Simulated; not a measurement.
**Molecular dynamics of C₂H₆InO (part 1 of 2)**

C₂H₆InO, multiplicity 2, SMILES [CH2][In]([CH3])[OH], computed with UKS revPBE/def2-SVP.

The geometry comes from this level: PBE0-D4/def2-TZVP.

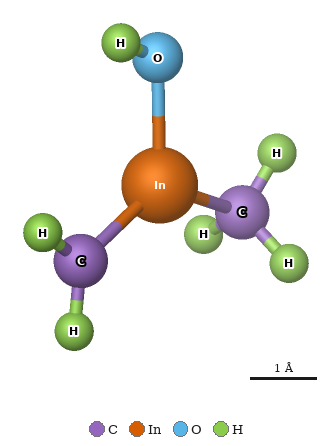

**Figure 1.** The structure as given in the input (ball-and-stick view, seen at a tilt). Sticks mark near contacts.

### Input file
```yaml
crystal:
  periodic: [false, false, false]
  atoms:
    - {symbol: C, position_ang: [-1.568389, 1.308581, -0.676421]}
    - {symbol: In, position_ang: [0.102241, 0.107166, -0.195422]}
    - {symbol: C, position_ang: [0.542093, -1.317805, 1.328524]}
    - {symbol: O, position_ang: [1.647064, 0.341110, -1.447602]}
    - {symbol: H, position_ang: [-1.576051, 1.984258, -1.527965]}
    - {symbol: H, position_ang: [-2.492418, 1.311361, -0.104310]}
    - {symbol: H, position_ang: [-0.074478, -2.208685, 1.200645]}
    - {symbol: H, position_ang: [1.592629, -1.597170, 1.256472]}
    - {symbol: H, position_ang: [0.342926, -0.901907, 2.316707]}
    - {symbol: H, position_ang: [1.484394, 0.973090, -2.150650]}
basis:
  gaussian: {orbitals: def2-SVP}
magnetization: {spin_polarized: true, initial_magnetization: 1}
hamiltonian: {xc: {name: revPBE}}
md: {timestep: 0.5 fs, n_steps: 50, ensemble: nvt_langevin, temperature: 700, initial_velocities: maxwell_boltzmann, friction: 0.01, seed: 231}
```

Run as:
```bash
dft run in.yaml --threads 4 --pin off --events-out ev --progress --plain --max-ram 10444MiB
```

### Output
```
Functional definition: revPBE
  name "revPBE"
  cite "Zhang & Yang, Phys. Rev. Lett. 80, 890 (1998) doi:10.1103/PhysRevLett.80.890"
  cite "Perdew, Burke & Ernzerhof, Phys. Rev. Lett. 77, 3865 (1996) doi:10.1103/PhysRevLett.77.3865"
  parameter kappa = 1.245
  parameter beta = 0.06672455060314922
  exchange = pbe_x(kappa = kappa, mu = beta*pi^2/3)
  correlation = pbe_c(beta = beta)
1123 factors; their error is unknown
mean field evaluation 1: about -9370.0847 eV, gradient 6.2e1 eV
mean field evaluation 2: about -9277.6452 eV, gradient 1.3e2 eV
mean field evaluation 4: about -9387.3823 eV, gradient 7.3e0 eV
mean field evaluation 8: about -9387.7588 eV, gradient 8.8e-2 eV
mean field evaluation 16: about -9387.7253 eV, gradient 2.7e-5 eV
mean field -9387.72527234 eV, -344.9925405299 hartree, gradient 2.7e-5 eV, S^2 0.754402; 0 other end points of the search recorded, 0 dependent functions left out
the calculation of the forces begins
reference -9387.72533126 eV, -344.9925426951 hartree; 24, 23 occupied and 74, 75 virtual orbitals, 1123 factors
md step     0: t =     0.00 fs  T =   630.0 K  F+E_penalty+E_count = -9387.72527234 eV  E_kin = 0.814338 eV  (30 SCF iters)
these checks for a lower state are left out or cut short: starts, cluster_reference, orbital_swaps, neighbouring_geometries, increment
1123 factors; their error is unknown
mean field -9387.72638251 eV, -344.9925813277 hartree, gradient 1.6e-5 eV, S^2 0.754403; 0 other end points of the search recorded, 0 dependent functions left out
the calculation of the forces begins
reference -9387.72644140 eV, -344.9925834918 hartree; 24, 23 occupied and 74, 75 virtual orbitals, 1123 factors
md step     1: t =     0.50 fs  T =   613.3 K  F+E_penalty+E_count = -9387.72638251 eV  E_kin = 0.792809 eV  (32 SCF iters)
[... from here on the SCF iterations and repeated set-up lines of each step are left out, up to the last step ...]
md step     2: t =     1.00 fs  T =   619.7 K  F+E_penalty+E_count = -9387.70487320 eV  E_kin = 0.800976 eV  (32 SCF iters)
md step     3: t =     1.50 fs  T =   589.5 K  F+E_penalty+E_count = -9387.66290229 eV  E_kin = 0.762017 eV  (31 SCF iters)
md step     4: t =     2.00 fs  T =   552.5 K  F+E_penalty+E_count = -9387.60831452 eV  E_kin = 0.714140 eV  (31 SCF iters)
md step     5: t =     2.50 fs  T =   476.9 K  F+E_penalty+E_count = -9387.55410048 eV  E_kin = 0.616427 eV  (31 SCF iters)
md step     6: t =     3.00 fs  T =   439.2 K  F+E_penalty+E_count = -9387.50909250 eV  E_kin = 0.567660 eV  (32 SCF iters)
md step     7: t =     3.50 fs  T =   444.2 K  F+E_penalty+E_count = -9387.47480344 eV  E_kin = 0.574143 eV  (32 SCF iters)
md step     8: t =     4.00 fs  T =   428.0 K  F+E_penalty+E_count = -9387.45292087 eV  E_kin = 0.553186 eV  (32 SCF iters)
md step     9: t =     4.50 fs  T =   409.8 K  F+E_penalty+E_count = -9387.44107009 eV  E_kin = 0.529754 eV  (32 SCF iters)
md step    10: t =     5.00 fs  T =   392.5 K  F+E_penalty+E_count = -9387.43624866 eV  E_kin = 0.507327 eV  (32 SCF iters)
md step    11: t =     5.50 fs  T =   400.5 K  F+E_penalty+E_count = -9387.43760458 eV  E_kin = 0.517733 eV  (32 SCF iters)
md step    12: t =     6.00 fs  T =   401.0 K  F+E_penalty+E_count = -9387.43744302 eV  E_kin = 0.518319 eV  (31 SCF iters)
md step    13: t =     6.50 fs  T =   393.7 K  F+E_penalty+E_count = -9387.43175749 eV  E_kin = 0.508859 eV  (31 SCF iters)
md step    14: t =     7.00 fs  T =   374.1 K  F+E_penalty+E_count = -9387.42196675 eV  E_kin = 0.483501 eV  (31 SCF iters)
md step    15: t =     7.50 fs  T =   393.0 K  F+E_penalty+E_count = -9387.41207134 eV  E_kin = 0.508053 eV  (32 SCF iters)
md step    16: t =     8.00 fs  T =   407.2 K  F+E_penalty+E_count = -9387.40836545 eV  E_kin = 0.526385 eV  (32 SCF iters)
md step    17: t =     8.50 fs  T =   425.5 K  F+E_penalty+E_count = -9387.40973049 eV  E_kin = 0.549953 eV  (32 SCF iters)
md step    18: t =     9.00 fs  T =   412.8 K  F+E_penalty+E_count = -9387.40805176 eV  E_kin = 0.533537 eV  (30 SCF iters)
md step    19: t =     9.50 fs  T =   419.5 K  F+E_penalty+E_count = -9387.40539139 eV  E_kin = 0.542286 eV  (32 SCF iters)
md step    20: t =    10.00 fs  T =   438.2 K  F+E_penalty+E_count = -9387.40814519 eV  E_kin = 0.566482 eV  (32 SCF iters)
md step    21: t =    10.50 fs  T =   421.1 K  F+E_penalty+E_count = -9387.41142848 eV  E_kin = 0.544296 eV  (31 SCF iters)
md step    22: t =    11.00 fs  T =   401.2 K  F+E_penalty+E_count = -9387.41509629 eV  E_kin = 0.518559 eV  (32 SCF iters)
md step    23: t =    11.50 fs  T =   406.2 K  F+E_penalty+E_count = -9387.42159022 eV  E_kin = 0.525074 eV  (32 SCF iters)
md step    24: t =    12.00 fs  T =   444.6 K  F+E_penalty+E_count = -9387.42937060 eV  E_kin = 0.574639 eV  (32 SCF iters)
md step    25: t =    12.50 fs  T =   455.1 K  F+E_penalty+E_count = -9387.43639208 eV  E_kin = 0.588231 eV  (32 SCF iters)
md step    26: t =    13.00 fs  T =   464.6 K  F+E_penalty+E_count = -9387.44333623 eV  E_kin = 0.600553 eV  (32 SCF iters)
md step    27: t =    13.50 fs  T =   456.7 K  F+E_penalty+E_count = -9387.44601995 eV  E_kin = 0.590278 eV  (32 SCF iters)
md step    28: t =    14.00 fs  T =   465.2 K  F+E_penalty+E_count = -9387.44011251 eV  E_kin = 0.601258 eV  (32 SCF iters)
md step    29: t =    14.50 fs  T =   468.4 K  F+E_penalty+E_count = -9387.42523962 eV  E_kin = 0.605439 eV  (32 SCF iters)
md step    30: t =    15.00 fs  T =   471.4 K  F+E_penalty+E_count = -9387.40310442 eV  E_kin = 0.609396 eV  (32 SCF iters)
md step    31: t =    15.50 fs  T =   414.2 K  F+E_penalty+E_count = -9387.38001163 eV  E_kin = 0.535417 eV  (32 SCF iters)
md step    32: t =    16.00 fs  T =   446.5 K  F+E_penalty+E_count = -9387.36964747 eV  E_kin = 0.577145 eV  (32 SCF iters)
md step    33: t =    16.50 fs  T =   435.4 K  F+E_penalty+E_count = -9387.38423210 eV  E_kin = 0.562780 eV  (32 SCF iters)
md step    34: t =    17.00 fs  T =   451.0 K  F+E_penalty+E_count = -9387.42213636 eV  E_kin = 0.582915 eV  (32 SCF iters)
md step    35: t =    17.50 fs  T =   474.3 K  F+E_penalty+E_count = -9387.46827438 eV  E_kin = 0.613018 eV  (33 SCF iters)
md step    36: t =    18.00 fs  T =   534.8 K  F+E_penalty+E_count = -9387.51040025 eV  E_kin = 0.691273 eV  (33 SCF iters)
md step    37: t =    18.50 fs  T =   573.1 K  F+E_penalty+E_count = -9387.53357268 eV  E_kin = 0.740830 eV  (31 SCF iters)
md step    38: t =    19.00 fs  T =   551.3 K  F+E_penalty+E_count = -9387.53384723 eV  E_kin = 0.712563 eV  (33 SCF iters)
md step    39: t =    19.50 fs  T =   541.2 K  F+E_penalty+E_count = -9387.52200666 eV  E_kin = 0.699513 eV  (33 SCF iters)
md step    40: t =    20.00 fs  T =   535.6 K  F+E_penalty+E_count = -9387.50624384 eV  E_kin = 0.692285 eV  (33 SCF iters)
md step    41: t =    20.50 fs  T =   503.2 K  F+E_penalty+E_count = -9387.49672100 eV  E_kin = 0.650470 eV  (33 SCF iters)
md step    42: t =    21.00 fs  T =   507.5 K  F+E_penalty+E_count = -9387.49995015 eV  E_kin = 0.655962 eV  (33 SCF iters)
md step    43: t =    21.50 fs  T =   526.0 K  F+E_penalty+E_count = -9387.51936638 eV  E_kin = 0.679880 eV  (33 SCF iters)
md step    44: t =    22.00 fs  T =   558.5 K  F+E_penalty+E_count = -9387.55252622 eV  E_kin = 0.721887 eV  (33 SCF iters)
md step    45: t =    22.50 fs  T =   589.9 K  F+E_penalty+E_count = -9387.58837820 eV  E_kin = 0.762490 eV  (32 SCF iters)
md step    46: t =    23.00 fs  T =   612.7 K  F+E_penalty+E_count = -9387.61164803 eV  E_kin = 0.791980 eV  (32 SCF iters)
md step    47: t =    23.50 fs  T =   543.1 K  F+E_penalty+E_count = -9387.60851090 eV  E_kin = 0.702002 eV  (32 SCF iters)
md step    48: t =    24.00 fs  T =   510.9 K  F+E_penalty+E_count = -9387.57704742 eV  E_kin = 0.660366 eV  (33 SCF iters)
md step    49: t =    24.50 fs  T =   520.6 K  F+E_penalty+E_count = -9387.52418693 eV  E_kin = 0.672942 eV  (33 SCF iters)
these checks for a lower state are left out or cut short: starts, cluster_reference, orbital_swaps, neighbouring_geometries, increment
1123 factors; their error is unknown
mean field -9387.46423910 eV, -344.9829477353 hartree, gradient 1.7e-5 eV, S^2 0.755390; 0 other end points of the search recorded, 0 dependent functions left out
the calculation of the forces begins
reference -9387.46429962 eV, -344.9829499593 hartree; 24, 23 occupied and 74, 75 virtual orbitals, 1123 factors
1123 factors; their error is unknown
mean field evaluation 416: about -9387.4937 eV, gradient 1.2e-1 eV
mean field -9387.46423910 eV, -344.9829477353 hartree, gradient 1.7e-5 eV, S^2 0.755390; 1 other end points of the search recorded, 0 dependent functions left out
the calculation of the forces begins
reference -9387.46429962 eV, -344.9829499593 hartree; 24, 23 occupied and 74, 75 virtual orbitals, 1123 factors
md step    50: t =    25.00 fs  T =   478.0 K  F+E_penalty+E_count = -9387.46423910 eV  E_kin = 0.617804 eV  (31 SCF iters)
```

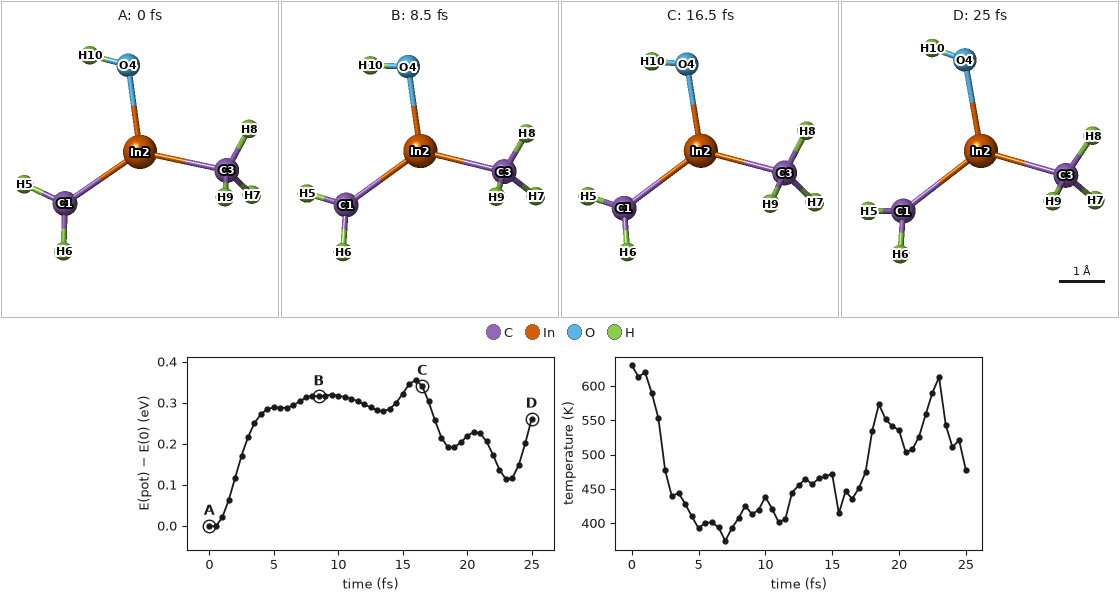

**Figure 2.** Frames of the molecular dynamics (ball-and-stick, seen at a tilt) above the curves, on which the letters mark them. The trajectory kept here has 51 frames over 25 fs. The temperature starts at 630 K, ranges from 374 to 630 K and averages 503 K over the second half. The potential energy ends 0.261 eV above its first value. After an unweighted best fit of the last frame on the first, the root-mean-square displacement is 0.30 Å, and H5 has moved furthest (0.59 Å).

```
Total energy: -9387.46429962 eV, -344.9829499593 hartree
Atom 0 at    -1.669267     1.380850    -0.621065 Å, force    -0.820242     0.028013    -0.201056 eV/Å
Atom 1 at     0.106144     0.065934    -0.249212 Å, force     0.013781     0.764364    -0.999077 eV/Å
Atom 2 at     0.453924    -1.134305     1.518813 Å, force     1.428554    -0.857365    -0.246156 eV/Å
Atom 3 at     1.754340     0.325440    -1.523896 Å, force     0.044500    -1.551937     3.139522 eV/Å
Atom 4 at    -2.203604     1.608897    -1.610572 Å, force     0.808940    -0.287552     0.828699 eV/Å
Atom 5 at    -2.327716     1.721752     0.242087 Å, force     0.628924    -0.290217    -0.498627 eV/Å
Atom 6 at    -0.132520    -2.077201     1.565427 Å, force    -0.181825     0.310415    -0.006024 eV/Å
Atom 7 at     1.550136    -1.433998     1.645741 Å, force    -0.926892     0.430065    -0.270296 eV/Å
Atom 8 at     0.194625    -0.436671     2.311775 Å, force    -0.286860     0.152337     0.765192 eV/Å
Atom 9 at     1.607185     0.704655    -2.354820 Å, force    -0.708880     1.301876    -2.512176 eV/Å
Dipole moment:    -0.369382    -0.058223     0.107289 e Å
```

### Trajectory as extended XYZ (Å, eV, eV/Å), 20 of the 51 frames kept, from step=0 to step=50
```
10
Properties=species:S:1:pos:R:3:forces:R:3 step=0 time_fs=0.0 energy=-9387.72527 temperature=630.0
C    -1.5684    1.3086   -0.6764    0.1046  -0.0956   0.0545
In    0.1022    0.1072   -0.1954   -0.3883  -0.0074   0.2470
C     0.5421   -1.3178    1.3285   -0.0052   0.0355  -0.0355
O     1.6471    0.3411   -1.4476    0.8767  -0.4711   0.0587
H    -1.5761    1.9843   -1.5280   -0.0043   0.4127  -0.5198
H    -2.4924    1.3114   -0.1043   -0.5652  -0.0009   0.3538
H    -0.0745   -2.2087    1.2006   -0.3312  -0.4815  -0.0766
H     1.5926   -1.5972    1.2565    0.5720  -0.1574  -0.0304
H     0.3429   -0.9019    2.3167   -0.1006   0.2280   0.5355
H     1.4844    0.9731   -2.1507   -0.1585   0.5378  -0.5874
10
Properties=species:S:1:pos:R:3:forces:R:3 step=3 time_fs=1.5 energy=-9387.66290 temperature=589.5
C    -1.5608    1.2973   -0.6638   -0.7016   0.9930  -0.9619
In    0.1045    0.1064   -0.1980   -0.5705  -0.0625   0.3241
C     0.5251   -1.2986    1.3251    1.5773   0.2333   0.5257
O     1.6410    0.3361   -1.4344    0.8339   0.6162  -1.3477
H    -1.6363    1.9752   -1.5679    0.2459  -0.4740   0.5365
H    -2.5062    1.3359   -0.1019   -0.1325  -0.1192   0.2743
H    -0.0543   -2.2017    1.2349   -0.6543  -0.8527  -0.0570
H     1.6173   -1.5716    1.3020   -0.5179   0.1021  -0.1551
H     0.3566   -0.8368    2.3087   -0.2400   0.0443   0.2916
H     1.4515    0.9753   -2.1690    0.1598  -0.4805   0.5697
10
Properties=species:S:1:pos:R:3:forces:R:3 step=5 time_fs=2.5 energy=-9387.55410 temperature=476.9
C    -1.5570    1.2913   -0.6572   -1.4060   1.4567  -1.2469
In    0.1059    0.1060   -0.1995   -0.7037  -0.0900   0.3683
C     0.5156   -1.2854    1.3233    2.1063   0.0272   0.9210
O     1.6382    0.3333   -1.4251    0.8321   1.0345  -1.9627
H    -1.6768    1.9665   -1.5875    0.4349  -0.8130   0.9658
H    -2.5182    1.3512   -0.0928    0.3184  -0.2014   0.1118
H    -0.0481   -2.2062    1.2556   -0.5839  -0.6615   0.0072
H     1.6299   -1.5562    1.3302   -1.0274   0.2141  -0.2652
H     0.3636   -0.7943    2.3047   -0.3135  -0.1210   0.0907
H     1.4244    0.9704   -2.1752    0.3427  -0.8455   1.0100
10
Properties=species:S:1:pos:R:3:forces:R:3 step=8 time_fs=4.0 energy=-9387.45292 temperature=428.0
C    -1.5547    1.2859   -0.6504   -2.0662   1.6889  -1.2422
In    0.1083    0.1055   -0.2014   -0.9203  -0.1109   0.4318
C     0.5046   -1.2652    1.3235    1.8797  -0.7277   1.4573
O     1.6348    0.3300   -1.4150    0.9571   0.9671  -2.0482
H    -1.7267    1.9408   -1.5994    0.6235  -0.9174   1.0993
H    -2.5234    1.3776   -0.0698    0.7523  -0.3031  -0.0417
H    -0.0486   -2.2260    1.2854   -0.1571   0.2038   0.0770
H     1.6261   -1.5308    1.3708   -1.1355   0.2373  -0.4050
H     0.3597   -0.7401    2.3020   -0.3799  -0.3445  -0.1729
H     1.3799    0.9431   -2.1667    0.4462  -0.6935   0.8446
```

The run behind this (10 atoms in its input) took 68 s of wall time on 4 threads of Arm Neoverse V1. The host was shared, and the program was a development build.
